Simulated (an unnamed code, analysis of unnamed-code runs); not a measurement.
# monolayer BiS2 with a S adatom (on top): binding, spin and levels, part 2 of 3

What does the S adatom (on top) do on monolayer BiS2: height, moment, energy and levels? Model: a cell of 36 host atoms with 1 S put in.

unnamed code; plane-wave PAW DFT, PBE, LDA and PBEsol; supercells relaxed in a periodic cell with vacuum, the primitive cell and the final single points with the Coulomb interaction cut along the normal.

So far. Step 4 (Band edges against the vacuum level): No search for the edges ended, so they are those of this mesh alone, and the true gap can be smaller. The valence top lies 5.72 eV and the conduction bottom 4.23 eV below the vacuum level: a gap of 1.49 eV.

## 5. Relaxing the neutral defect

Level of this step: plane-wave PAW DFT, PBE, fully periodic cell with vacuum; relaxation of a defect in a monolayer at fixed charge, a uniform background where charged; PAW set soft_1 (unnamed code).

Atoms start from random displacements, so no symmetry is imposed. The relaxation runs in a plain periodic cell, 22 Å high against 38 Å with the cut-off, with 19 Å between the perfect sheet and its image; that is cheaper, but a defect with a dipole feels the field of its images there. Several total moments are run in turn (0 without spin polarisation, the others held), because an open shell can settle in more than one spin state.

Contents of q0.relax_smeared/input.yaml:

```yaml
crystal:
  lattice:
    - [15.70679089, -0.23453604, 0.0]
    - [-3.04128349, 11.93544651, 0.0]
    - [0.0, 0.0, 22.0]
  atoms:
    - { symbol: Bi, position: [0.48861653, 0.32953884, 0.47918763] }
    - { symbol: Bi, position: [0.1985371, 0.2328457, 0.52081237] }
    - { symbol: S, position: [0.09330596, 0.03110199, 0.57116206] }
    - { symbol: S, position: [0.30097891, 0.1003263, 0.46201567] }
    - { symbol: S, position: [0.09384768, 0.19794923, 0.42883794] }
    - { symbol: S, position: [0.38617472, 0.12872491, 0.53798433] }
    - { symbol: Bi, position: [0.48861653, 0.66287218, 0.47918763] }
    - { symbol: Bi, position: [0.1985371, 0.56617903, 0.52081237] }
    - { symbol: S, position: [0.09330596, 0.36443532, 0.57116206] }
    - { symbol: S, position: [0.30097891, 0.43365964, 0.46201567] }
    - { symbol: S, position: [0.09384768, 0.53128256, 0.42883794] }
    - { symbol: S, position: [0.38617472, 0.46205824, 0.53798433] }
    - { symbol: Bi, position: [0.48861653, 0.99620551, 0.47918763] }
    - { symbol: Bi, position: [0.1985371, 0.89951237, 0.52081237] }
    - { symbol: S, position: [0.09330596, 0.69776865, 0.57116206] }
    - { symbol: S, position: [0.30097891, 0.76699297, 0.46201567] }
    - { symbol: S, position: [0.09384768, 0.86461589, 0.42883794] }
    - { symbol: S, position: [0.38617472, 0.79539157, 0.53798433] }
    - { symbol: Bi, position: [0.98861653, 0.32953884, 0.47918763] }
    - { symbol: Bi, position: [0.6985371, 0.2328457, 0.52081237] }
    - { symbol: S, position: [0.59330596, 0.03110199, 0.57116206] }
    - { symbol: S, position: [0.80097891, 0.1003263, 0.46201567] }
    - { symbol: S, position: [0.59384768, 0.19794923, 0.42883794] }
    - { symbol: S, position: [0.88617472, 0.12872491, 0.53798433] }
    - { symbol: Bi, position: [0.98861653, 0.66287218, 0.47918763] }
    - { symbol: Bi, position: [0.6985371, 0.56617903, 0.52081237] }
    - { symbol: S, position: [0.59330596, 0.36443532, 0.57116206] }
    - { symbol: S, position: [0.80097891, 0.43365964, 0.46201567] }
    - { symbol: S, position: [0.59384768, 0.53128256, 0.42883794] }
    - { symbol: S, position: [0.88617472, 0.46205824, 0.53798433] }
    - { symbol: Bi, position: [0.98861653, 0.99620551, 0.47918763] }
    - { symbol: Bi, position: [0.6985371, 0.89951237, 0.52081237] }
    - { symbol: S, position: [0.59330596, 0.69776865, 0.57116206] }
    - { symbol: S, position: [0.80097891, 0.76699297, 0.46201567] }
    - { symbol: S, position: [0.59384768, 0.86461589, 0.42883794] }
    - { symbol: S, position: [0.88617472, 0.79539157, 0.53798433] }
    - { symbol: S, position: [0.570422, 0.690141, 0.67476718] }
basis:
  ecutwfc: 420
  xc_grid: 2
hamiltonian:
  xc: pbe
  pseudopotentials: { kind: paw, paw: { folder: soft_1 } }
kpoints:
  mp_grid: { grid: [2, 1, 1] }
scf:
  occupations: { method: fermi_dirac, width: 0.01 }
  max_iter: 60
output:
  forces: true
relax:
  f_tol: 0.03
  max_steps: 80
  random_displacement: { amplitude: 0.08, seed: 5634 }
```

Started as:

```bash
dft run input.yaml --threads 32 --pin off --max-ram 84787MiB --backend cuda --events-out ev --progress --plain --runs-dir out --max-vram 78GiB
```

Numbers of over 12 decimals in the logs are rounded to 6 here.

What it wrote:

```text
[... repeated set-up lines and file paths are left out, and long positions are rounded to six places ...]
[...]
Crystal: 37 atoms, lattice volume = 4108.594 Å³
Basis set: ecut = 420 eV, 80337 PW (Γ), exchange–correlation on 216×180×300 points (8 copies of the dense FFT grid, shifted against one another)
Bands: 202, of which v1, the nominal top of the filled ones, is band 165 counted from 1 (164 counted from 0)
Symmetry: 1 space group operations
k-points: 2
[...]
SCF iter   1: F=—  HF=-171358.321918 eV  |F-HF|=—  |Δ(HF+E_count)|=         —  Δρ=2.12e-2  dr2=3.76e1  ethr=3.10e-3  ⟨swp⟩=8.0  Hψ=1754  notcnv=0  defer=25
[...]
SCF iter   2: F=—  HF=-171349.222895 eV  |F-HF|=—  |Δ(HF+E_count)|=    9.10e0  Δρ=9.30e-3  dr2=5.44e0  ethr=3.10e-3  ⟨swp⟩=3.5  Hψ=843  notcnv=0  defer=63
[...]
SCF iter  11: F=-171348.380888 eV  HF=-171348.380887 eV  |F-HF|=5.29e-7  |Δ(HF+E_count)|=   4.18e-6  Δρ=6.78e-6  dr2=2.52e-6  ethr=6.82e-9  ⟨swp⟩=4.0  Hψ=1234  notcnv=0
SCF 1 converged in 11 iterations: F = -171348.380888 eV  dr2 = 2.52e-6
[...]
relax step   1: F+E_penalty+E_count = -171348.38088780 eV  Δ(F+E_penalty+E_count) = +0.000e0 eV  max|allowed force component| = 2.892e0 eV/Å  Δτ_max = 0.0000 Å  (11 SCF iters, dr2 threshold 2.25e-5 eV, accepted)
[...]
relax step   2: F+E_penalty+E_count = -171349.35267532 eV  Δ(F+E_penalty+E_count) = -9.718e-1 eV  max|allowed force component| = 1.838e0 eV/Å  Δτ_max = 0.1947 Å  (7 SCF iters, dr2 threshold 1.00e-4 eV, accepted)
relax step   3: F+E_penalty+E_count = -171349.62880281 eV  Δ(F+E_penalty+E_count) = -2.761e-1 eV  max|allowed force component| = 7.652e-1 eV/Å  Δτ_max = 0.2000 Å  (7 SCF iters, dr2 threshold 1.00e-4 eV, accepted)
relax step   4: F+E_penalty+E_count = -171349.65566064 eV  Δ(F+E_penalty+E_count) = -2.686e-2 eV  max|allowed force component| = 1.636e-1 eV/Å  Δτ_max = 0.2000 Å  (6 SCF iters, dr2 threshold 1.00e-4 eV, accepted)
relax step   5: F+E_penalty+E_count = -171349.63788569 eV  Δ(F+E_penalty+E_count) = +1.777e-2 eV  max|allowed force component| = 2.996e-1 eV/Å  Δτ_max = 0.2000 Å  (9 SCF iters, dr2 threshold 1.67e-6 eV, rejected (line search))
relax step   6: F+E_penalty+E_count = -171349.67364522 eV  Δ(F+E_penalty+E_count) = -1.798e-2 eV  max|allowed force component| = 2.972e-2 eV/Å  Δτ_max = 0.1000 Å  (10 SCF iters, accepted)
relax step   7: F+E_penalty+E_count = -171349.67514210 eV  Δ(F+E_penalty+E_count) = -1.497e-3 eV  max|allowed force component| = 2.821e-2 eV/Å  Δτ_max = 0.0551 Å  (9 SCF iters, accepted)
[...]
relax step   8: F+E_penalty+E_count = -171349.67552232 eV  Δ(F+E_penalty+E_count) = -3.802e-4 eV  max|allowed force component| = 1.345e-2 eV/Å  Δτ_max = 0.0288 Å  (8 SCF iters, accepted)
SCF converged after 8 iterations
[...]
atom  10  S     -0.00004639     0.00223786    -0.00111444
  atom  11  S     -0.00345357     0.00039379    -0.00157291
  atom  12  S      0.00421639    -0.00004347    -0.00017663
  atom  13  Bi     0.00070180     0.00121343    -0.00280863
  atom  14  Bi     0.00378321    -0.00209007    -0.00095565
  atom  15  S     -0.00433068    -0.00218215    -0.00044303
  atom  16  S      0.00270103    -0.00032386     0.00141166
  atom  17  S      0.00157036     0.00308942     0.00238822
  atom  18  S      0.00154889     0.00021227    -0.00342814
  atom  19  Bi     0.00157489    -0.00158538     0.00145624
  atom  20  Bi    -0.00479587    -0.00192426     0.00543727
  atom  21  S     -0.00176909    -0.00077318     0.00285078
  atom  22  S     -0.00095380    -0.00304660     0.00219685
  atom  23  S      0.00400440     0.00158290    -0.00082827
  atom  24  S     -0.00248588     0.00016060     0.00129017
  atom  25  Bi     0.00233966    -0.00229977    -0.00192629
  atom  26  Bi     0.00164330    -0.00384700    -0.00922421
  atom  27  S     -0.00439145    -0.00353738     0.00018644
  atom  28  S     -0.00406070     0.00590198     0.00452996
  atom  29  S      0.01271796    -0.00202206     0.00724216
  atom  30  S     -0.00106219    -0.00128383    -0.00049526
  atom  31  Bi     0.00389995    -0.00056033     0.00060862
  atom  32  Bi     0.00029772     0.00381268    -0.00851043
  atom  33  S     -0.01344569    -0.00442720    -0.00633446
  atom  34  S      0.00135432    -0.00232993     0.00137299
  atom  35  S      0.01111701     0.00848700     0.01214677
  atom  36  S     -0.00579225    -0.00060874     0.00165459
  atom  37  S      0.00085855     0.00103951    -0.00160533
  max |Σ_I F_I| component: 2.08e-5 eV/Å
--- Relaxed structure (8 steps of the walk, 7 accepted, 0 SCFs on fresh bases) ---
  F+E_penalty+E_count = -171349.67552232 eV   max|allowed force component| = 1.345e-2 eV/Å
  atoms:
    - { symbol: Bi, position: [0.489578, 0.330687, 0.479824] }
    - { symbol: Bi, position: [0.199533, 0.233045, 0.521200] }
    - { symbol: S, position: [0.093811, 0.031422, 0.571671] }
    - { symbol: S, position: [0.300699, 0.099605, 0.462596] }
    - { symbol: S, position: [0.096696, 0.198165, 0.428567] }
    - { symbol: S, position: [0.387414, 0.128818, 0.537761] }
    - { symbol: Bi, position: [0.483567, 0.660904, 0.471804] }
    - { symbol: Bi, position: [0.199392, 0.566218, 0.519926] }
    - { symbol: S, position: [0.093379, 0.365595, 0.570102] }
    - { symbol: S, position: [0.302426, 0.431695, 0.461593] }
    - { symbol: S, position: [0.096007, 0.532368, 0.427506] }
    - { symbol: S, position: [0.388568, 0.465757, 0.537281] }
    - { symbol: Bi, position: [0.489661, 0.995142, 0.479919] }
    - { symbol: Bi, position: [0.199801, 0.899681, 0.521728] }
    - { symbol: S, position: [0.094460, 0.696077, 0.571041] }
    - { symbol: S, position: [0.302096, 0.769563, 0.461909] }
    - { symbol: S, position: [0.096742, 0.865222, 0.429063] }
    - { symbol: S, position: [0.388562, 0.792823, 0.537424] }
    - { symbol: Bi, position: [0.991425, 0.330548, 0.477002] }
    - { symbol: Bi, position: [0.698872, 0.232918, 0.520228] }
    - { symbol: S, position: [0.592865, 0.033933, 0.572563] }
    - { symbol: S, position: [0.801906, 0.100034, 0.461393] }
    - { symbol: S, position: [0.594320, 0.197790, 0.428654] }
    - { symbol: S, position: [0.888177, 0.130179, 0.536783] }
    - { symbol: Bi, position: [0.990516, 0.664189, 0.478960] }
    - { symbol: Bi, position: [0.701973, 0.559230, 0.525016] }
    - { symbol: S, position: [0.592768, 0.360839, 0.572505] }
    - { symbol: S, position: [0.801619, 0.434009, 0.461144] }
    - { symbol: S, position: [0.597535, 0.534612, 0.432234] }
    - { symbol: S, position: [0.887918, 0.461598, 0.536522] }
    - { symbol: Bi, position: [0.990621, 0.995914, 0.479457] }
    - { symbol: Bi, position: [0.702063, 0.908561, 0.525103] }
    - { symbol: S, position: [0.593090, 0.697450, 0.568105] }
    - { symbol: S, position: [0.798800, 0.765926, 0.468649] }
    - { symbol: S, position: [0.597733, 0.863258, 0.432310] }
    - { symbol: S, position: [0.891770, 0.796750, 0.540088] }
    - { symbol: S, position: [0.538709, 0.678451, 0.649880] }
```

Wall time 9.6 s (1 × NVIDIA GB200 with 32 threads of Arm Neoverse V2, shared host); peak memory 1.6 GiB; 33 s of CPU time.

In the next tables energies count from the displaced start, and moves from the positions in the input.

The steps of the relaxation:

```tsv
step	energy less that of the first step (eV)	largest force component (eV/Å)
1	0.0000	2.8918
2	-0.9718	1.8383
3	-1.2479	0.7652
4	-1.2748	0.1636
5	-1.2570	0.2996
6	-1.2928	0.0297
7	-1.2943	0.0282
8	-1.2946	0.0134
```

Relaxation step 5 was tried and not accepted.

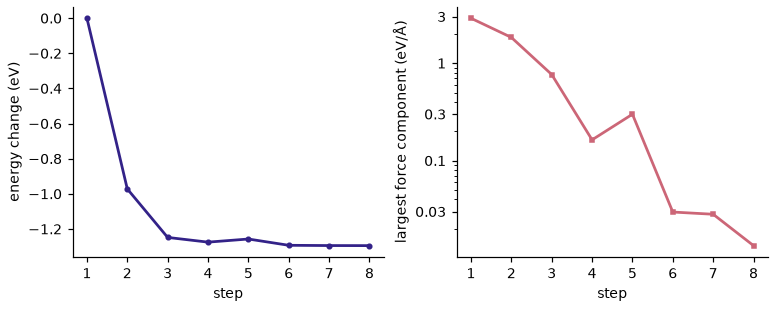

Energy and largest force along the relaxation.

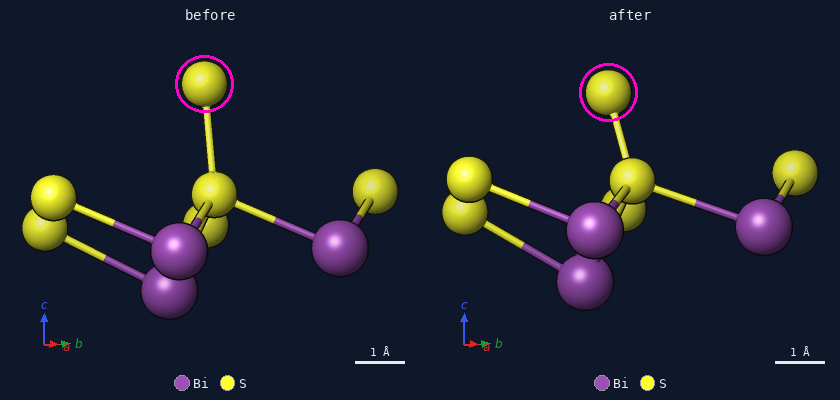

Before and after: the atoms that start within 5 Å of the centre. S37, which moves most, is ringed if it is among them.

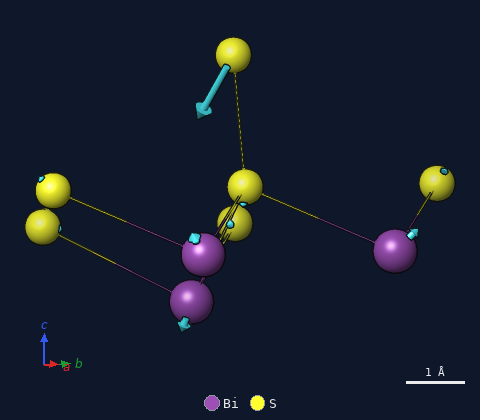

Displacements in the relaxation from the typed sites near the centre, exaggerated, the mean shift taken out; the longest in the cell stands for 0.73 Å.

The atoms that moved most (Å, from the sites as typed, ahead of the random displacement, the mean shift of all atoms taken out):

```tsv
atom	dx	dy	dz	length
S37	-0.470	-0.131	-0.537	0.725
Bi7	-0.080	-0.021	-0.152	0.173
S34	-0.038	-0.011	0.156	0.161
Bi32	0.021	0.109	0.105	0.152
Bi26	0.068	-0.082	0.103	0.148
S35	0.058	-0.016	0.087	0.105
S29	0.041	0.040	0.085	0.102
S36	0.077	0.016	0.057	0.097
```

Final coordinates:

```xyz
37
Lattice="15.7068 -0.2345 0.0000 -3.0413 11.9354 0.0000 0.0000 0.0000 22.0000" Properties=species:S:1:pos:R:3
Bi    6.6840    3.8321   10.5560
Bi    2.4252    2.7348   11.4664
S     1.3779    0.3530   12.5767
S     4.4201    1.1184   10.1772
S     0.9162    2.3424    9.4285
S     5.6932    1.4467   11.8307
Bi    5.5853    7.7747   10.3796
Bi    1.4097    6.7113   11.4385
S     0.3548    4.3417   12.5422
S     3.4373    5.0815   10.1550
S    -0.1111    6.3316    9.4052
S     4.6867    5.4679   11.8202
Bi    4.6645   11.7626   10.5582
Bi    0.4020   10.6912   11.4781
S    -0.6333    8.2859   12.5629
S     2.4046    9.1142   10.1620
S    -1.1119   10.3041    9.4393
S     3.6918    9.3715   11.8232
Bi   14.5667    3.7127   10.4940
Bi   10.2686    2.6161   11.4451
S     9.2087    0.2659   12.5963
S    12.2912    1.0058   10.1506
S     8.7333    2.2213    9.4303
S    13.5545    1.3454   11.8092
Bi   13.5379    7.6951   10.5371
Bi    9.3249    6.5100   11.5504
S     8.2131    4.1678   12.5950
S    11.2709    4.9921   10.1451
S     7.7594    6.2407    9.5091
S    12.5425    5.3012   11.8034
Bi   12.5306   11.6543   10.5481
Bi    8.2639   10.6794   11.5522
S     7.1944    8.1853   12.4984
S    10.2172    8.9544   10.3103
S     6.7630   10.1632    9.5108
S    11.5837    9.3004   11.8820
S     6.3980    7.9713   14.2974
```

All neutral relaxations:

```tsv
moment (μB)	filling	outcome	structures computed	largest displacement from the input (Å)	added thickness (Å)	time
0	smeared	converged	8	0.73	1.76	9.6 s
2	smeared	converged	20	2.51	1.59	45 s
```

With the common shift of the atoms taken out, the largest displacement is 0.73 Å, and the sheet with its defect is 1.76 Å thicker than the perfect one.

The adatom ends 1.70 Å above the sheet's highest atom, with S33 at 1.98 Å, S12 at 3.92 Å, S18 at 3.92 Å and Bi7 at 4.01 Å nearest.

## 6. Energies and states on the vacuum scale

Single points with the cut-off give energies without the images along the normal, and levels against the vacuum; the images in the plane remain.

The cell differs from the one that the last finished run ended in (c 22.000 → 38.000 Å).

Contents of q0.point.pbe/input.yaml:

```yaml
crystal:
  lattice:
    - [15.70679089, -0.23453604, 0.0]
    - [-3.04128349, 11.93544651, 0.0]
    - [0.0, 0.0, 38.0]
  atoms:
    - { symbol: Bi, position: [0.48957797, 0.3306867, 0.48831899] }
    - { symbol: Bi, position: [0.19953339, 0.23304502, 0.51227379] }
[... 9 atom lines left out ...]
    - { symbol: S, position: [0.38856756, 0.46575719, 0.5215838] }
[... 5 atom lines left out ...]
    - { symbol: S, position: [0.38856215, 0.79282332, 0.52166626] }
[... 7 atom lines left out ...]
    - { symbol: Bi, position: [0.70197309, 0.55922954, 0.51448301] }
[... 5 atom lines left out ...]
    - { symbol: Bi, position: [0.70206281, 0.90856141, 0.5145332] }
    - { symbol: S, position: [0.59309001, 0.69744961, 0.53942943] }
[... 3 atom lines left out ...]
    - { symbol: S, position: [0.53870928, 0.67845107, 0.58677275] }
  periodic: [true, true, false]
basis:
  ecutwfc: 420
  xc_grid: 2
hamiltonian:
  xc: pbe
  pseudopotentials: { kind: paw, paw: { folder: soft_1 } }
kpoints:
  mp_grid: { grid: [2, 1, 1] }
scf:
  occupations: { method: fermi_dirac, width: 0.01 }
  max_iter: 60
output:
  forces: true
  eigenvalues: true
  eigenstates: { localisation: true }
  populations: true
checkpoint:
  write: "../q0.point.pbe.run"
  compress: false
  write_wavefunctions: false
  write_every: 100000
```

What it wrote:

```text
[...]
Crystal: 37 atoms, lattice volume = 7096.662 Å³
Basis set: ecut = 420 eV, 138811 PW (Γ), exchange–correlation on 216×180×512 points (8 copies of the dense FFT grid, shifted against one another)
Bands: 202, of which v1, the nominal top of the filled ones, is band 165 counted from 1 (164 counted from 0)
[...]
k-points: 2
[...]
SCF iter   1: F=—  HF=-171359.417730 eV  |F-HF|=—  |Δ(HF+E_count)|=         —  Δρ=1.60e-2  dr2=3.71e1  ethr=3.10e-3  ⟨swp⟩=10.5  Hψ=2004  notcnv=0  defer=44
[...]
SCF iter   2: F=—  HF=-171351.335367 eV  |F-HF|=—  |Δ(HF+E_count)|=    8.08e0  Δρ=8.11e-3  dr2=1.12e1  ethr=3.10e-3  ⟨swp⟩=5.0  Hψ=1082  notcnv=0  defer=63
[...]
SCF iter  13: F=—  HF=-171349.673248 eV  |F-HF|=—  |Δ(HF+E_count)|=   4.51e-7  Δρ=1.69e-6  dr2=3.39e-7  ethr=4.60e-10  ⟨swp⟩=3.0  Hψ=749  notcnv=0  defer=63
SCF iter  14: F=-171349.673248 eV  HF=-171349.673248 eV  |F-HF|=1.61e-8  |Δ(HF+E_count)|=   8.19e-8  Δρ=7.98e-7  dr2=8.12e-8  ethr=3.03e-11  ⟨swp⟩=27.5  Hψ=2900  notcnv=0
SCF 1 converged in 14 iterations: F = -171349.673248 eV  dr2 = 8.12e-8
[...]
SCF converged after 14 iterations
Free energy (F): -171349.673248 eV
[...]
Fermi energy:    -4.712994 eV
[...]
--- Löwdin populations: 37 sites ---
[...]
spilling = 0.006236 (of n_electrons = 330.000000)
[...]
```

Wall time 4.6 s (1 × NVIDIA GB200 with 32 threads); peak memory 3.2 GiB.

The column dr2 measures how far the density is from self-consistency, as an energy; F and HF (Harris–Foulkes) agree once it is small.

With the cut-off the largest force on the relaxed structure is 0.017 eV/Å, so the structure stays at rest.

From eigenstates.tsv, first k-point; energies on the run's zero. The participation number counts the atoms that a state is spread over, of 37; bands count from 0.

```tsv
spin	band	energy (eV)	occupation	participation	largest share on	share
both	159	-6.197	2.00	13.8	S18	0.15
both	160	-6.132	2.00	15.9	S12	0.13
both	161	-6.096	2.00	13.7	S34	0.15
both	162	-5.852	2.00	17.7	S34	0.08
both	163	-5.465	2.00	2.9	S37	0.57
both	164	-5.113	2.00	2.5	S37	0.61
both	165	-4.320	0.00	31.9	Bi1	0.05
both	166	-4.194	0.00	28.3	Bi19	0.05
both	167	-3.797	0.00	28.7	Bi32	0.07
both	168	-3.671	0.00	28.2	Bi7	0.07
both	169	-3.626	0.00	28.8	Bi13	0.06
```

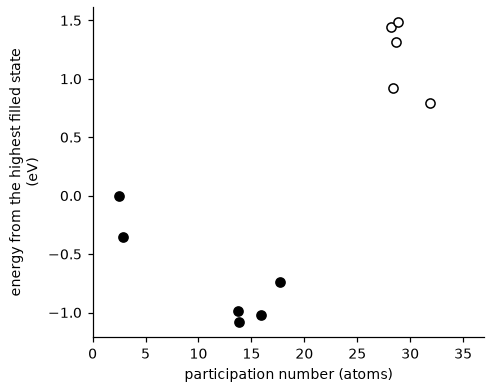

States next to the filling edge at the first k-point: energy against spread. Filled marks are occupied, open marks empty.

Under PBE at the first k-point of a 2×1×1 Γ-centred mesh, the highest filled state is spread over 3 of 37 atoms, and the lowest empty one, 0.79 eV above it, is spread over 32 of 37 atoms.

Formation energy from total energies, with S (S12 rings, Pnnm; not the stable S8 form) as references:

```tsv
total moment (μB)	formation energy (eV)
0	1.16
2	1.97
```

At the limits that the elements set: 1.53 eV (Bi-rich) and 1.16 eV (S-rich); other compounds of these elements are not counted.

[end of part 2 of 3]

[Logs are printed without paths, hosts, clocks, repeated set-up lines and the standing remarks that a program may print on its own settings, such as how far it seeks lower states.]

[Hosts, paths, dates, database ids (printed as entryN), source tags and the programs' standing remarks are cut or masked in the printed files.]

[Maps of the electrostatic potential energy from the unnamed code leave out the sawtooth potential of an applied field or a dipole correction, so their vacuum need not be flat.]
